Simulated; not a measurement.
# The band structure of ZnBr₂

A single layer of ZnBr₂ with a square cell, 3.0 Å from its lowest to its highest nuclei, with a = 3.912 Å in the plane. These bands were taken from a PBE calculation by the program (a plane-wave cutoff of 420 eV and 6 × 6 × 1 k-points). Zero is the top of the valence band.

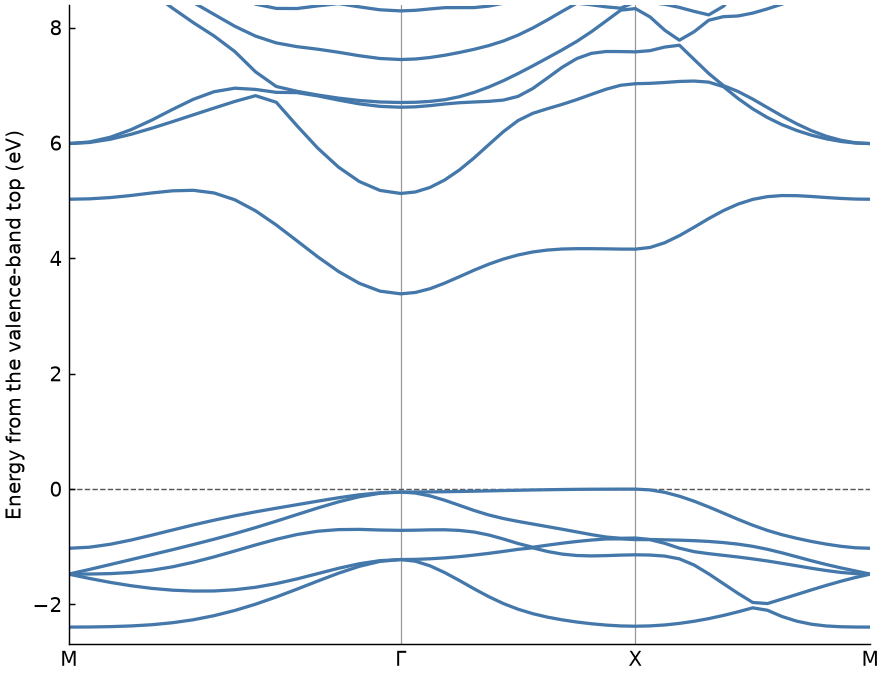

**Where on the path is the highest filled state?** At X.

**Where does the lowest empty state lie?** At Γ.

**Is the gap on this path direct, and how large is it?** Indirect, 3.38 eV; the smallest vertical gap is 3.44 eV.

PBE as a rule gives too small a gap, so the measured one is probably larger. The run leaves out spin–orbit coupling, which splits some of these bands by up to a few tenths of an eV.

The run (SCF and bands, PBE, ZnBr2, 3 atoms, k-mesh 6×6×1, cutoff 420 eV) took 4.3 s on 4 threads of Arm Neoverse V1, shared host.
